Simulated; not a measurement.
# Collinear magnetic orders of FeI2, part 2 of 2

Does FeI2 prefer parallel or opposed moments?

Plane-wave spin-polarised DFT; first run at PBE with U = 4.5 eV on Fe d; each input names its own settings.

So far, largest site moment (μB): step 2 (run 1 (ferro +)) 3.66.

The database entry behind the starting cell has ideal inner coordinates that were not refined, so it need not match the best structure at ambient conditions.

### Step 3. Run 2 (antiferro q=(0,1/2,0) +−)

Level of this step: PBE with U = 4.5 eV on Fe d; plane-wave spin-polarised DFT, collinear, PAW, self-consistent single point; PAW set soft_1.

Wavevectors q are in fractions of the reciprocal vectors of the first cell as typed.

Now an order with opposed moments, at the same cutoff and smearing.

The shells start from the occupation matrices of the lowest run so far, in the hope that the orders share one orbital state.

This order needs a doubled cell of 6 atoms.

Contents of input.yaml:

```yaml
crystal:
  lattice:
    - [4.04, 0.0, 0.0]
    - [-4.04, 6.9974852626, 0.0]
    - [0.0, 0.0, 6.75]
  atoms:
    - { symbol: Fe, position: [0.0, 0.0, 0.0], spin: 4.0 }
    - { symbol: Fe, position: [0.0, 0.5, 0.0], spin: -4.0 }
    - { symbol: I, position: [0.3333333333, 0.3333333334, 0.25] }
    - { symbol: I, position: [0.3333333333, 0.8333333333, 0.25] }
    - { symbol: I, position: [0.6666666667, 0.1666666666, 0.75] }
    - { symbol: I, position: [0.6666666667, 0.6666666666, 0.75] }
magnetization:
  spin_polarized: true
kpoints:
  mp_grid: { grid: [6, 3, 6] }
hamiltonian:
  xc: pbe
  hubbard:
    occupation_matrices:
      a0_more:
        matrix:
          - [0.998, 0.0, 0.0, 0.0, 0.0]
          - [0.0, 0.9979, 0.0, 0.0001, 0.0]
          - [0.0, 0.0, 0.9979, 0.0002, 0.0001]
          - [0.0, 0.0001, 0.0002, 0.9975, -0.0002]
          - [0.0, 0.0, 0.0001, -0.0002, 0.9977]
      a0_less:
        matrix:
          - [0.0223, 0.0066, -0.0038, -0.002, 0.0035]
          - [0.0066, 0.1855, 0.1322, -0.1819, -0.0612]
          - [-0.0038, 0.1322, 0.3381, -0.2712, -0.1819]
          - [-0.002, -0.1819, -0.2712, 0.5678, 0.3033]
          - [0.0035, -0.0612, -0.1819, 0.3033, 0.2175]
    sites:
      - { site: 0, l: d, u_eff: 4.5, starting_ns: [{ spin: up, occupation_matrix: a0_more }, { spin: down, occupation_matrix: a0_less }] }
      - { site: 1, l: d, u_eff: 4.5, starting_ns: [{ spin: up, occupation_matrix: a0_less }, { spin: down, occupation_matrix: a0_more }] }
    projectors: ortho-atomic
  pseudopotentials: { kind: paw, paw: { folder: soft_1 } }
scf:
  occupations: { method: fermi_dirac, width: 0.05 }
  lower_state_search: "off"
checkpoint:
  write: ground.run
  compress: false
  write_wavefunctions: false
  write_every: 100000
```

The run is started by

```
$ dft run input.yaml --threads 4 --pin off --max-ram 8192MiB --backend cpu --events-out ev --progress --plain --runs-dir out
```

Numbers of over 12 decimals in the logs are rounded to 6 here.

Output:

```text
Warning: crystal.symmetry: narrowed to the stabiliser of the occupation matrices — unitary ops 4 → 2, anti-unitary 4 → 2; lowered by the specified shells (site 0, l: d), (site 1, l: d); largest admitted image defect 4.4e-16, smallest excluded 6.1e-1 — at a splitting's scale: the group the occupation matrices' own texture admits
[...]
Crystal: 6 atoms, lattice volume = 190.821 Å³
Basis set: ecut = 420 eV, 3761 PW (Γ)
Bands: 65, of which v1, the nominal top of the filled ones, is band 50 counted from 1 (49 counted from 0)
Symmetry: 2 space group operations
k-points: 56 of 108
[...]
Starting moments: Σ|m| = 8 μB on 2 of 6 sites
[...]
WARN: the translation (0, 0.5, 0) carries every atom to within crystal.symmetry.tolerance of an atom of its element with the starting moment reversed, but both spin channels are solved: site 2 translated lies 7.07e-11 (fractional; 3.50e-10 Å) from site 3 (counted from 0 in this solve's list of atoms, which can differ from the deck's where the deck declares a space group, asks for a supercell or sets defects), and one [...]
SCF iter   1: F=—  HF=-39015.741033 eV  |F-HF|=—  |Δ(HF+E_count)|=         —  Δρ=1.19e-1 (↑1.19e-1 ↓1.19e-1)  dr2=9.93e1  dr2_m=1.01e1  M=-0.000 μB ∫|m|=4.172 μB  β_m=0.30  ethr=3.10e-3  ⟨swp⟩=7.5  Hψ=30347  notcnv=0  defer=152
[...]
SCF iter  16: F=-39011.478741 eV  HF=-39011.478741 eV  |F-HF|=6.87e-8  |Δ(HF+E_count)|=   4.72e-7  Δρ=4.04e-6 (↑4.04e-6 ↓4.01e-6)  dr2=2.53e-8  dr2_m=1.35e-8  M=0.000 μB ∫|m|=7.737 μB  ethr=3.35e-11  ⟨swp⟩=3.0  Hψ=18883  notcnv=0
SCF 1 converged in 16 iterations: F = -39011.478741 eV  dr2 = 2.53e-8
[...]
SCF converged after 16 iterations
Magnetization: 0.0000 μB (50.0000 up, 50.0000 down)
Absolute magnetization: 7.7351 μB (∫|ρ↑−ρ↓|, with the PAW one-centre terms)
[...]
Per-site moments (μB) at R_I (Å): [(3.652725, 1.187555), (-3.652725, 1.187555), (-0.019638, 1.187555), (0.019638, 1.187555), (0.019638, 1.187555), (-0.019638, 1.187555)]
Free energy (F): -39011.478741 eV
[...]
Internal energy: -39011.478741 eV  (E = F + TS)
E sigma→0 (E₀):  -39011.478741 eV
Fermi energy:    8.000983 eV
[...]
--- Specified on-site occupations, and those of the state reported ---
  electrons in the specified blocks: 12.6404 specified, 12.6503 found
  site 0 (l=d) ↓: largest change of an orbital's occupation 0.0039; electrons 1.3312 specified, 1.3340 found; spectral distance 0.0030
  site 1 (l=d) ↑: largest change of an orbital's occupation 0.0039; electrons 1.3312 specified, 1.3340 found; spectral distance 0.0030
[...]
Occupation matrices written to <dir>
```

The job ended after 32 s (4 threads of Arm Neoverse V2, shared host; peak memory 1.4 GiB).

Site moment by atom:

```csv
atom,site moment (μB)
Fe1,3.65
Fe2,-3.65
I3,-0.02
I4,0.02
I5,0.02
I6,-0.02
```

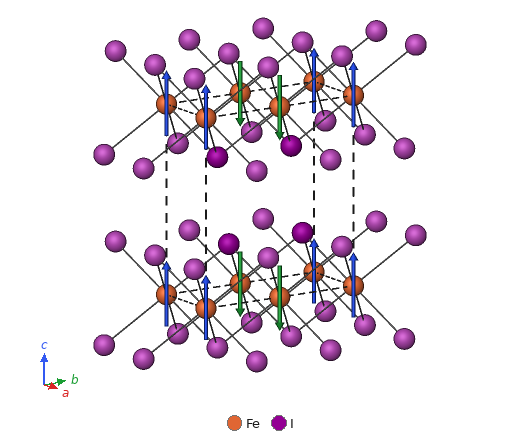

Site moment as arrows, the longest 3.65 μB. Up and down stand for the sign. Arrows give size and sign along the axis of quantisation, drawn up and down the page. The two directions have two colours. Some periodic images of atoms are drawn too.

The run ends antiferromagnetic, with moments up to 3.65 μB, 0.861 meV an atom below the first run in free energy.

### Step 4. Order 3, typed as ferro +

The density is converged from the given moments; the state reached depends on that start.

An open shell under U can end in several orbital states, so this order is run again from the occupation matrices of the lowest run so far.

Contents of input.yaml:

```yaml
crystal:
  lattice:
    - [4.04, 0.0, 0.0]
    - [-2.02, 3.4987426313, 0.0]
    - [0.0, 0.0, 6.75]
  atoms:
    - { symbol: Fe, position: [0.0, 0.0, 0.0], spin: 4.0 }
    - { symbol: I, position: [0.3333333333, 0.6666666667, 0.25] }
    - { symbol: I, position: [0.6666666667, 0.3333333333, 0.75] }
magnetization:
  spin_polarized: true
kpoints:
  mp_grid: { grid: [6, 6, 6] }
hamiltonian:
  xc: pbe
  hubbard:
    occupation_matrices:
      a0_more:
        matrix:
          - [0.998, 0.0, 0.0, 0.0, 0.0]
          - [0.0, 0.9978, 0.0, 0.0002, 0.0]
          - [0.0, 0.0, 0.9979, 0.0002, 0.0002]
          - [0.0, 0.0002, 0.0002, 0.9975, -0.0002]
          - [0.0, 0.0, 0.0002, -0.0002, 0.9978]
      a0_less:
        matrix:
          - [0.0239, 0.0082, -0.0032, -0.0033, 0.003]
          - [0.0082, 0.186, 0.1296, -0.1804, -0.0608]
          - [-0.0032, 0.1296, 0.3364, -0.272, -0.1818]
          - [-0.0033, -0.1804, -0.272, 0.5685, 0.3044]
          - [0.003, -0.0608, -0.1818, 0.3044, 0.2191]
    sites:
      - { site: 0, l: d, u_eff: 4.5, starting_ns: [{ spin: up, occupation_matrix: a0_more }, { spin: down, occupation_matrix: a0_less }] }
    projectors: ortho-atomic
  pseudopotentials: { kind: paw, paw: { folder: soft_1 } }
scf:
  occupations: { method: fermi_dirac, width: 0.05 }
  lower_state_search: "off"
checkpoint:
  write: ground.run
  compress: false
  write_wavefunctions: false
  write_every: 100000
```

Output:

```text
[...]
Crystal: 3 atoms, lattice volume = 95.411 Å³
Basis set: ecut = 420 eV, 1883 PW (Γ)
Bands: 33, of which v1, the nominal top of the filled ones, is band 25 counted from 1 (24 counted from 0)
Symmetry: 2 space group operations
k-points: 112 of 216
[...]
Starting moments: Σ|m| = 4 μB on 1 of 3 sites
[...]
Per-site moments (μB) at R_I (Å): [(3.661589, 1.187555), (0.077622, 1.187555), (0.077622, 1.187555)]
Free energy (F): -19505.736787 eV
[...]
Internal energy: -19505.736787 eV  (E = F + TS)
E sigma→0 (E₀):  -19505.736787 eV
Fermi energy:    7.948351 eV
[...]
--- Specified on-site occupations, and those of the state reported ---
  electrons in the specified blocks: 6.3229 specified, 6.3227 found
[...]
Occupation matrices written to <dir>
[key lines of the parts left out:]
SCF converged after 12 iterations
Magnetization: 4.0000 μB (27.0000 up, 23.0000 down)
```

Elapsed: 10 s, on 4 threads; peak memory 0.79 GiB; 39 s of CPU time.

Site moment by atom:

```csv
atom,site moment (μB)
Fe1,3.66
I2,0.08
I3,0.08
```

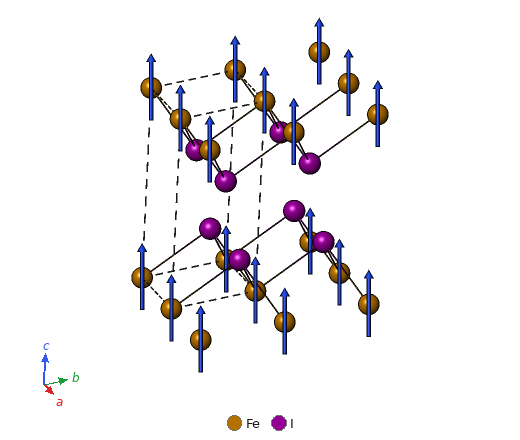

Site moment as arrows, the longest 3.66 μB. Up and down stand for the sign. Arrows give size and sign along the axis of quantisation, drawn up and down the page. Bonds to atoms that aren't drawn are left out. 2×2×1 cells are drawn. Some periodic images of atoms are drawn too.

The run ends ferromagnetic, with moments up to 3.66 μB.

It ends on the same state as the earlier run of this order.

### Step 5. Energies of the orders

Lowest of the starts tried; no proof of the ground state. Ranking, by row:

```csv
typed order,final state,order kept,energy over the lowest (meV an atom),energy (meV a magnetic atom),largest moment (μB),net moment (μB a cell),atoms
"antiferro q=(0,1/2,0) +-",antiferromagnetic,yes,0,0,3.653,0,6
ferro +,ferromagnetic,yes,0.861,2.583,3.662,4,3
```

### Step 6. What came out

```json
{"lowest state found": "antiferromagnetic (typed antiferro q=(0,1/2,0) +−)", "largest site moment in that state": "3.65 μB", "net moment a cell in that state": "0 μB", "next state": "ferromagnetic, 2.58 meV a magnetic atom higher"}
```

What this shows: Of the runs that finished, the antiferromagnetic state from the start «antiferro q=(0,1/2,0) +−» lies lowest, with moments up to 3.65 μB, 2.6 meV a magnetic atom below the next, a ferromagnetic state. The moments on Fe change by no more than 1 % between the orders, so they keep their size.

**Limits.** Only 2 distinct end states were reached, which is no proof of the ground state: further patterns and wavevectors are not in the ranking. The cell is a database entry; whether it is the phase that this substance takes at low temperature was not checked, so the results belong to this structure alone. The program's own search for lower states was off in the run that this rests on.

[Logs and program files are shortened in this print: banners, set-up blocks, solver, clock and traceback lines can be left out without a mark of their own.]

[Logs are printed without paths, hosts, clocks, repeated set-up lines and the standing remarks that a program may print on its own settings, such as how far it seeks lower states.]

[Hosts, paths, dates, database ids (printed as entryN), source tags and the programs' standing remarks are cut or masked in the printed files.]

[Where a cell is said to come from a database of computed structures, the database is the Materials Project.]
